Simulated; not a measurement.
**A ladder of settings on liquid 96GeO2-4CaO (mol %) at 2500 K (71 atoms)**

One fixed geometry of liquid 96GeO2-4CaO (mol %) at 2500 K (71 atoms) is solved on a ladder of settings. A setting counts as converged where the r.m.s. difference of forces stays under 1 % of the r.m.s. force.

Program: an electronic-structure code. Level of theory: Kohn-Sham DFT, PBE, PAW (set soft_2), plane waves. Results are calculated unless marked as measured.

**1. Set-up**

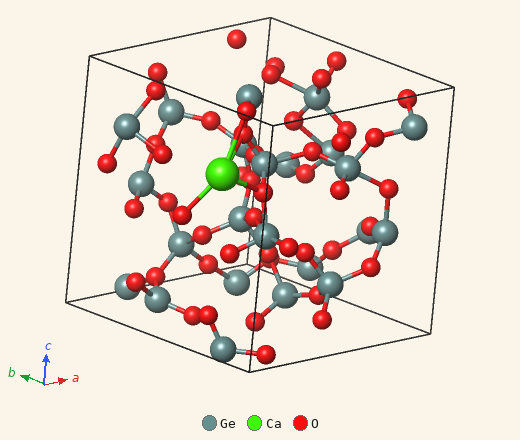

The starting structure, seen slightly off an axis (germanium teal, calcium green, oxygen red). Bonds to atoms that aren't drawn are left out. Some periodic images of atoms are drawn too.

The cell holds 71 atoms: 23 Ge, 1 Ca and 47 O. Its edges and angles: a = 10.367 Å, b = 10.367 Å, c = 10.367 Å, α = 90.0°, β = 90.0°, γ = 90.0°. 71 atoms (23 Ge, 1 Ca, 47 O) placed at random at 3.67 g/cm³, melted at 4000 K for 10 ps at fixed volume with the Morse and Coulomb pair potential with partial charges (Pedone, Malavasi, Menziani, Cormack and Segre, J. Phys. Chem. B 110, 11780 (2006)). Snapshot at the end of a hold of 10 ps at 2500 K and fixed volume.

What the set-up can't give: The network of bonds at the start is that of the classical potential that made the cell, and needn't be the one that DFT or experiment would give. Sampling is at Γ alone, for a cell whose shortest periodic width is 10 Å.

**2. Plane-wave single point**

This run is the reference for what follows, at a cutoff of 420 eV.

Contents of input.yaml:

```yaml
crystal:
  lattice:
    - [10.367, 0.0, 0.0]
    - [0.0, 10.367, 0.0]
    - [0.0, 0.0, 10.367]
  atoms:
    - { symbol: Ge, position: [0.58961, 0.69418, 0.63574] }
    - { symbol: Ge, position: [0.50017, 0.58525, 0.3783] }
    - { symbol: Ge, position: [0.05557, 0.20063, 0.02724] }
    - { symbol: Ge, position: [0.77875, 0.08421, 0.42096] }
    - { symbol: Ge, position: [0.54075, 0.12326, 0.23694] }
    - { symbol: Ge, position: [0.03798, 0.80261, 0.76363] }
    - { symbol: Ge, position: [0.29327, 0.41297, 0.95233] }
    - { symbol: Ge, position: [0.41914, 0.41662, 0.66169] }
    - { symbol: Ge, position: [0.20401, 0.70894, 0.06211] }
    - { symbol: Ge, position: [0.44057, 0.9523, 0.7176] }
    - { symbol: Ge, position: [0.91956, 0.5917, 0.11374] }
    - { symbol: Ge, position: [0.32491, 0.98588, 0.01739] }
    - { symbol: Ge, position: [0.60977, 0.41931, 0.09862] }
    - { symbol: Ge, position: [0.82409, 0.02521, 0.85785] }
    - { symbol: Ge, position: [0.28369, 0.92824, 0.45734] }
    - { symbol: Ge, position: [0.62632, 0.17072, 0.68122] }
    - { symbol: Ge, position: [0.43624, 0.82934, 0.21729] }
    - { symbol: Ge, position: [0.70464, 0.76846, 0.03681] }
    - { symbol: Ge, position: [0.30564, 0.26576, 0.42977] }
    - { symbol: Ge, position: [0.93773, 0.55582, 0.58618] }
    - { symbol: Ge, position: [0.80666, 0.53624, 0.83843] }
    - { symbol: Ge, position: [0.97851, 0.35137, 0.32124] }
    - { symbol: Ge, position: [0.9766, 0.8193, 0.45751] }
    - { symbol: Ca, position: [0.10328, 0.33761, 0.6921] }
    - { symbol: O, position: [0.25607, 0.56276, 0.03074] }
    - { symbol: O, position: [0.73579, 0.9208, 0.97597] }
    - { symbol: O, position: [0.39253, 0.99984, 0.87229] }
    - { symbol: O, position: [0.01543, 0.44632, 0.50784] }
    - { symbol: O, position: [0.18079, 0.33134, 0.35884] }
    - { symbol: O, position: [0.43135, 0.0465, 0.13267] }
    - { symbol: O, position: [0.58119, 0.32125, 0.71389] }
    - { symbol: O, position: [0.62972, 0.67563, 0.48968] }
    - { symbol: O, position: [0.77082, 0.07962, 0.60165] }
    - { symbol: O, position: [0.68299, 0.09671, 0.81854] }
    - { symbol: O, position: [0.17738, 0.31205, 0.94294] }
    - { symbol: O, position: [0.39826, 0.68762, 0.29994] }
    - { symbol: O, position: [0.50425, 0.5502, 0.64804] }
    - { symbol: O, position: [0.32419, 0.90989, 0.61615] }
    - { symbol: O, position: [0.60961, 0.24538, 0.14899] }
    - { symbol: O, position: [0.18526, 0.8059, 0.88597] }
    - { symbol: O, position: [0.15865, 0.8362, 0.40291] }
    - { symbol: O, position: [0.41209, 0.89738, 0.37158] }
    - { symbol: O, position: [0.68654, 0.67681, 0.90925] }
    - { symbol: O, position: [0.30023, 0.82115, 0.10828] }
    - { symbol: O, position: [0.94141, 0.89766, 0.8379] }
    - { symbol: O, position: [0.50157, 0.08446, 0.6369] }
    - { symbol: O, position: [0.85158, 0.2312, 0.3938] }
    - { symbol: O, position: [0.58675, 0.50686, 0.24649] }
    - { symbol: O, position: [0.92537, 0.66887, 0.47162] }
    - { symbol: O, position: [0.45134, 0.41608, 0.01677] }
    - { symbol: O, position: [0.33395, 0.46301, 0.78348] }
    - { symbol: O, position: [0.45712, 0.19427, 0.35982] }
    - { symbol: O, position: [0.01705, 0.26126, 0.15478] }
    - { symbol: O, position: [0.53115, 0.82451, 0.70395] }
    - { symbol: O, position: [0.41474, 0.43828, 0.43973] }
    - { symbol: O, position: [0.70721, 0.42809, 0.95992] }
    - { symbol: O, position: [0.87506, 0.42675, 0.72361] }
    - { symbol: O, position: [0.31476, 0.31103, 0.59178] }
    - { symbol: O, position: [0.25831, 0.09653, 0.43882] }
    - { symbol: O, position: [0.5628, 0.79473, 0.12532] }
    - { symbol: O, position: [0.01014, 0.86157, 0.60154] }
    - { symbol: O, position: [0.80462, 0.64497, 0.71166] }
    - { symbol: O, position: [0.66654, 0.03672, 0.31125] }
    - { symbol: O, position: [0.06618, 0.70338, 0.15638] }
    - { symbol: O, position: [0.92406, 0.17024, 0.91699] }
    - { symbol: O, position: [0.92844, 0.56502, 0.958] }
    - { symbol: O, position: [0.90769, 0.47184, 0.22055] }
    - { symbol: O, position: [0.82314, 0.71782, 0.13018] }
    - { symbol: O, position: [0.15498, 0.06585, 0.02894] }
    - { symbol: O, position: [0.06671, 0.62822, 0.69596] }
    - { symbol: O, position: [0.86853, 0.94863, 0.39238] }
kpoints:
  mp_grid: { grid: [1, 1, 1] }
hamiltonian:
  xc: pbe
scf:
  occupations: { method: fermi_dirac, width: 0.025 }
output:
  forces: true
  stress: true
  populations: true
  dos:
    method: { smearing: { sigma: 0.1 } }
    de: 0.1
    projected: { site_lists: { Ca: [Ca], Ge: [Ge], O: [O] } }
  eigenvalues: true
  bader: true
  write_density: true
  write_potential: true
  volumetric_format: npy
  elf: true
```

Launch:

```
dft run input.yaml --threads 4 --pin off --max-ram 8192MiB --backend cpu --events-out ev --progress --plain --runs-dir out
```

Numbers of over 12 decimals in the logs are rounded to 6 here.

The program printed:

```text
Engine: dft, x86_64-unknown-linux-gnu
Pseudopotentials: kind: paw
Pseudopotential: Ge, paw, valence charge 14, recommended cutoff 420 eV (normal), Ge.paw
Pseudopotential: Ca, paw, valence charge 10, recommended cutoff 420 eV (normal), Ca.paw
Pseudopotential: O, paw, valence charge 6, recommended cutoff 420 eV (normal), O.paw
[... 5 lines on functional and potentials left out ...]
Crystal: 71 atoms, lattice volume = 1114.190 Å³
Basis set: ecut = 420 eV, 21879 PW (Γ), exchange–correlation on 144×144×144 points (8 copies of the dense FFT grid, shifted against one another)
Bands: 378, of which v1, the nominal top of the filled ones, is band 307 counted from 1 (306 counted from 0)
Symmetry: 1 space group operations
Space group: P1 (ITA 1), of the structure as read, at distance tolerance 1.0e-4 Å
k-points: 1
[... 7 lines on functional and potentials left out ...]
Initial density: superposition of atomic densities (neutral atoms: chi_scale 0, normalization atom), corrected by the library's trained network
Initial wavefunctions: pseudopotential atomic-orbital guess
Functional: x = pbe(κ = 0.804, μ = 0.219515), c = pbe(β = 0.066725)
SCF iter   1: F=—  HF=-127238.227478 eV  |F-HF|=—  |Δ(HF+E_count)|=         —  Δρ=4.65e-3  dr2=2.33e-1  ethr=1.77e-3  ⟨swp⟩=7.0  Hψ=1618  notcnv=0  defer=10
preconditioner: auto → Resta (q_TF=auto, 2.470 Å⁻¹)  ε∞=2.8  [insulator: Δε(μ)=0.613 eV  Ē_g=20.246 eV  σ=0.025 eV  W_gap=1.00  n_scr=256 (ndim 8)  ℏωp=27.5 eV  f_vac=0.265  D(μ)=0.00/eV (n_scr^D=0)  ε∞_Penn≈2.8]
SCF iter   2: F=—  HF=-127238.191591 eV  |F-HF|=—  |Δ(HF+E_count)|=   3.59e-2  Δρ=2.48e-3  dr2=4.44e-2  ethr=3.80e-5  ⟨swp⟩=2.0  Hψ=583  notcnv=0  defer=65
SCF iter   3: F=—  HF=-127238.186612 eV  |F-HF|=—  |Δ(HF+E_count)|=   4.98e-3  Δρ=1.07e-3  dr2=1.36e-2  ethr=7.24e-6  ⟨swp⟩=2.0  Hψ=475  notcnv=0  defer=65
SCF iter   4: F=—  HF=-127238.185584 eV  |F-HF|=—  |Δ(HF+E_count)|=   1.03e-3  Δρ=4.79e-4  dr2=2.61e-3  ethr=2.21e-6  ⟨swp⟩=2.0  Hψ=477  notcnv=0  defer=65
SCF iter   5: F=—  HF=-127238.185338 eV  |F-HF|=—  |Δ(HF+E_count)|=   2.46e-4  Δρ=1.97e-4  dr2=4.44e-4  ethr=4.24e-7  ⟨swp⟩=2.0  Hψ=468  notcnv=0  defer=65
SCF iter   6: F=—  HF=-127238.185410 eV  |F-HF|=—  |Δ(HF+E_count)|=   7.26e-5  Δρ=9.54e-5  dr2=1.01e-4  ethr=7.23e-8  ⟨swp⟩=2.0  Hψ=462  notcnv=0  defer=65
SCF iter   7: F=—  HF=-127238.185424 eV  |F-HF|=—  |Δ(HF+E_count)|=   1.35e-5  Δρ=3.25e-5  dr2=1.19e-5  ethr=1.64e-8  ⟨swp⟩=2.0  Hψ=494  notcnv=0  defer=65
SCF iter   8: F=—  HF=-127238.186841 eV  |F-HF|=—  |Δ(HF+E_count)|=   1.42e-3  Δρ=2.03e-5  dr2=4.47e-6  ethr=1.94e-9  ⟨swp⟩=2.0  Hψ=684  notcnv=0  defer=65
SCF iter   9: F=—  HF=-127238.186842 eV  |F-HF|=—  |Δ(HF+E_count)|=   6.39e-7  Δρ=5.83e-6  dr2=3.75e-7  ethr=7.27e-10  ⟨swp⟩=2.0  Hψ=619  notcnv=0  defer=65
SCF iter  10: F=—  HF=-127238.186842 eV  |F-HF|=—  |Δ(HF+E_count)|=   3.38e-7  Δρ=3.08e-6  dr2=1.03e-7  ethr=1.63e-11  ⟨swp⟩=19.0  Hψ=2783  notcnv=0
SCF iter  11: F=-127238.186842 eV  HF=-127238.186842 eV  |F-HF|=1.78e-9  |Δ(HF+E_count)|=   5.96e-8  Δρ=1.77e-6  dr2=3.44e-8  ethr=1.63e-11  ⟨swp⟩=9.0  Hψ=2315  notcnv=0
SCF 1 converged in 11 iterations: F = -127238.186842 eV  dr2 = 3.44e-8
  greatest PAW one-centre occupation: 0.999 electrons in one spin orbital (limit 2), on the Ge atom at site 20 (counted from 0), in its partial waves of l = 2
SCF converged after 11 iterations
Free energy (F): -127238.186842 eV
Harris-Foulkes:  -127238.186842 eV  (|F-HF|=1.78e-9)
Internal energy: -127238.186400 eV  (E = F + TS)
E sigma→0 (E₀):  -127238.186621 eV
Entropy (-TS):   -0.000442 eV (-0.006 meV/atom)
Fermi energy:    4.259412 eV
--- Per-component energies (eV) ---
  E_band       = -6309.535293
  E_kinetic    = 11089.372505
  E_local      = -96041.840208  (includes V_loc(G=0)·N_el)
  E_nonlocal   = 12129.639892
  E_hartree    = 40865.463396
  E_xc         = -5295.468410
  E_vxc        = -6025.372043  (∫ρ·V_xc dr)
  E_paw        = -54907.371155  (= ΣΔE_a)
  E_vpaw       = -9192.385101  (= ΣTr[D̂ρ^β])
  E_aug_tail   = 0.124590  (compensation charges beyond the density's cutoff)
  E_ewald      = -35078.107011
  E_smearing   = -0.000442  (= −TS)
  E_closure    = -0.000000  (closes the sum)
  Σ components = -127238.186842   (vs F -127238.186842, Δ=0.00e0)
--- Forces (eV/Å), atoms counted from 1 ---
  atom   1  Ge     0.97911089    -2.79423669     5.68224003
  atom   2  Ge     0.74873494    -3.94007268    -0.07691907
  atom   3  Ge     2.13758262    -3.79197721    -7.83087093
  atom   4  Ge     1.73171600    -0.34261841     2.64368410
  atom   5  Ge     0.51597004     2.85677926     1.10722305
  atom   6  Ge     5.10647272    -5.23367412    -2.92843688
  atom   7  Ge     6.83146823     5.70663131     0.45487704
  atom   8  Ge     4.75067407    -3.19047666    -3.14813396
  atom   9  Ge    -7.15089494    -2.53904755    -4.47367491
  atom  10  Ge    -1.35141361     2.98326124     0.63212574
  atom  11  Ge     3.76497298     2.00742731     1.53951216
  atom  12  Ge    -4.84667671     1.34378505     0.35810221
  atom  13  Ge    -2.33855346    -2.07421186    -0.28257714
  atom  14  Ge     1.19409039    -1.57390294     3.52892359
[...]
atom  70  O     -0.70998520     0.61980511     0.66462038
  atom  71  O      2.72236685    -3.37369198    -0.10262673
  max |Σ_I F_I| component: 3.14e-5 eV/Å
--- Stress (GPa, compression-positive) ---
        3.895287      -1.380559      -1.610632
       -1.380559       8.134647       2.377574
       -1.610632       2.377573       7.799627
  P = ⅓ Tr σ = 6.6099 GPa (66.099 kbar)
--- Band table (eV) ---
  k-point 0: bands = ["-37.0057", "-22.5408", "-22.4678", "-22.3156", [... 362 levels ...], "12.2650", "12.3632", "12.3960", "12.4359", "12.5456", "12.5601", "12.6354", "12.6813", "12.7282", "12.8398", "12.9489", "13.0680"]
--- Löwdin populations: 71 sites ---
  site symbol       q [e]
     0     Ge     12.3769
     1     Ge     12.4833
     2     Ge     12.3834
[...]
70      O      6.7468
  spilling = 0.005419 (of n_electrons = 614.000000)
--- Bader charges: 71 sites ---
  site symbol  charge [e]  shift [e]
     0     Ge      2.3999     0.0264
     1     Ge      2.2800     0.0184
     2     Ge      2.4564     0.0281
[...]
70      O     -1.2261     0.0112
  estimated error of the sums over rays = 5.0e-4 e
```

The job ended after 2.6 min (4 threads of Intel Xeon 6975P-C (Granite Rapids), shared host; peak memory 1.6 GiB; 10 min of CPU time).

The run gave:

| Item | Value |
| --- | --- |
| free energy | -127238.1868 eV |
| free energy per atom | -1792.0871 eV/atom |
| SCF cycles | 11 |
| pressure | 6.61 GPa |
| r.m.s. force component | 2.735 eV/Å |
| longest force | 10.55 eV/Å |
| Fermi energy | 4.259 eV |
| gap (highest filled to lowest empty level) | 0.3785 eV |
| spilling of the projection | 0.005419 |

The r.m.s. force component of 2.7 eV/Å and the pressure of 6.6 GPa set the scale for the differences below.

**3. Own harder PAW set (930 eV)**

Another set of potentials is tried, to see how much of the result hangs on them. Both sets freeze the same number of core electrons. Besides, the cutoff goes from 420 to 930 eV.

This step: Kohn-Sham DFT, PBE, PAW (dft set), plane waves.

input.yaml, the sections that differ from step 2:

```yaml
hamiltonian:
  xc: pbe
  pseudopotentials: { kind: paw, source: dft }
output:
  forces: true
  stress: true
  populations: true
  dos:
    method: { smearing: { sigma: 0.15 } }
    de: 0.1
    projected: { site_lists: { Ca: [Ca], Ge: [Ge], O: [O] } }
  eigenvalues: true
# crystal, kpoints, scf: as in step 2
```

The program printed:

```text
[...]
Crystal: 71 atoms, lattice volume = 1114.190 Å³
Basis set: ecut = 930 eV, 71711 PW (Γ), exchange–correlation on 240×240×240 points (8 copies of the dense FFT grid, shifted against one another)
Bands: 378, of which v1, the nominal top of the filled ones, is band 307 counted from 1 (306 counted from 0)
Symmetry: 1 space group operations
[...]
k-points: 1
[...]
SCF iter   1: F=—  HF=-127352.575511 eV  |F-HF|=—  |Δ(HF+E_count)|=         —  Δρ=7.66e-2  dr2=5.99e1  ethr=3.10e-3  ⟨swp⟩=11.0  Hψ=2434  notcnv=0  defer=6
[...]
SCF iter  13: F=—  HF=-127335.784480 eV  |F-HF|=—  |Δ(HF+E_count)|=   7.21e-7  Δρ=4.59e-6  dr2=2.01e-7  ethr=4.77e-10  ⟨swp⟩=3.0  Hψ=504  notcnv=0  defer=65
SCF iter  14: F=-127335.784481 eV  HF=-127335.784480 eV  |F-HF|=2.09e-8  |Δ(HF+E_count)|=   1.41e-7  Δρ=2.69e-6  dr2=7.10e-8  ethr=1.63e-11  ⟨swp⟩=18.0  Hψ=3179  notcnv=0
SCF 1 converged in 14 iterations: F = -127335.784481 eV  dr2 = 7.10e-8
[...]
SCF converged after 14 iterations
Free energy (F): -127335.784481 eV
[...]
Internal energy: -127335.784064 eV  (E = F + TS)
E sigma→0 (E₀):  -127335.784272 eV
Entropy (-TS):   -0.000416 eV (-0.006 meV/atom)
Fermi energy:    4.900726 eV
[...]
Σ components = -127335.784481   (vs F -127335.784481, Δ=0.00e0)
--- Forces (eV/Å), atoms counted from 1 ---
  atom   1  Ge     0.93563985    -2.80718244     5.72517835
  atom   2  Ge     0.73094527    -3.94026430    -0.10717799
  atom   3  Ge     2.17171621    -3.86116290    -7.93184690
  atom   4  Ge     1.74793989    -0.35149788     2.62446319
[...]
atom  71  O      2.71580374    -3.36080258    -0.09220231
  max |Σ_I F_I| component: 1.22e-4 eV/Å
--- Stress (GPa, compression-positive) ---
        3.758399      -1.376703      -1.626189
       -1.376703       7.966682       2.391727
       -1.626189       2.391727       7.656633
  P = ⅓ Tr σ = 6.4606 GPa (64.606 kbar)
--- Band table (eV) ---
[...]
--- Löwdin populations: 71 sites ---
  site symbol       q [e]
     0     Ge     12.3410
     1     Ge     12.4567
     2     Ge     12.3471
[...]
70      O      6.7538
  spilling = 0.005972 (of n_electrons = 614.000000)
```

The job ended after 34 s (4 threads; peak memory 4.5 GiB; 2.1 min of CPU time).

Keys that differ from the reference: hamiltonian.pseudopotentials.kind = "paw" and hamiltonian.pseudopotentials.source = "dft".

Forces differ from the reference by 19 meV/Å r.m.s., 0.69 % of their size; the pressure by -0.15 GPa.

(Continued in part 2 of 4.)

[Logs are printed without paths, hosts, clocks, repeated set-up lines and the standing remarks that a program may print on its own settings, such as how far it seeks lower states.]

[Hosts, paths, dates, database ids (printed as entryN), source tags and the programs' standing remarks are cut or masked in the printed files.]
